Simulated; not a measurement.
# Cs on the Li site in LiF: how the atoms around it move

Cs on the Li site in LiF, a crystal with space group Fm3̄m: neutral, in a supercell of 54 atoms. The atoms were relaxed with PBEsol.

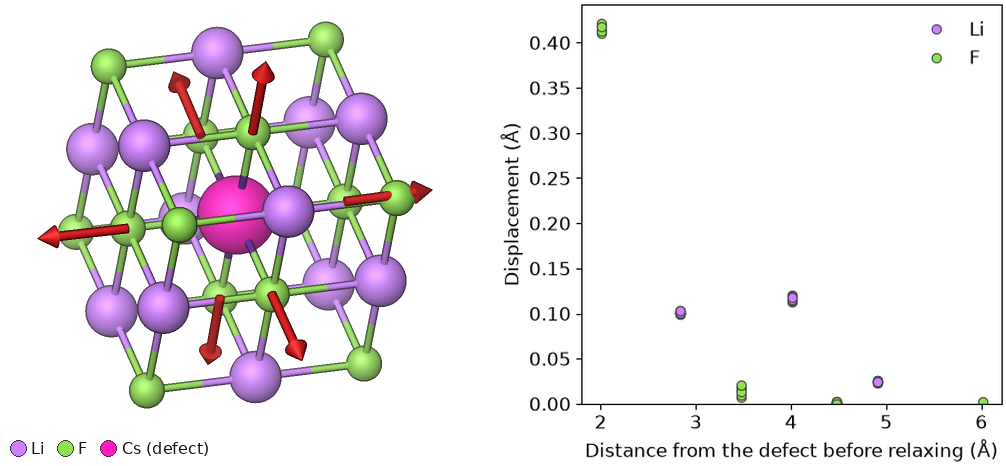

Left: the surroundings of the defect before relaxing, with arrows 4 times as long as the displacements. Right: how far each other atom moves.

The nearest neighbours of the Cs atom are six F. Their distance from it grows from 2.00 to 2.42 Å on average. The largest displacement of another atom is 0.42 Å; beyond 4.2 Å, half the shortest distance between a defect and its periodic image, no atom moves by more than 0.03 Å.

Run time: 21 s on 4 threads of Arm Neoverse V2, shared host (relaxation of atoms, PBEsol, CsLi26F27, 54 atoms, k-mesh 1×1×1, cutoff 420 eV).
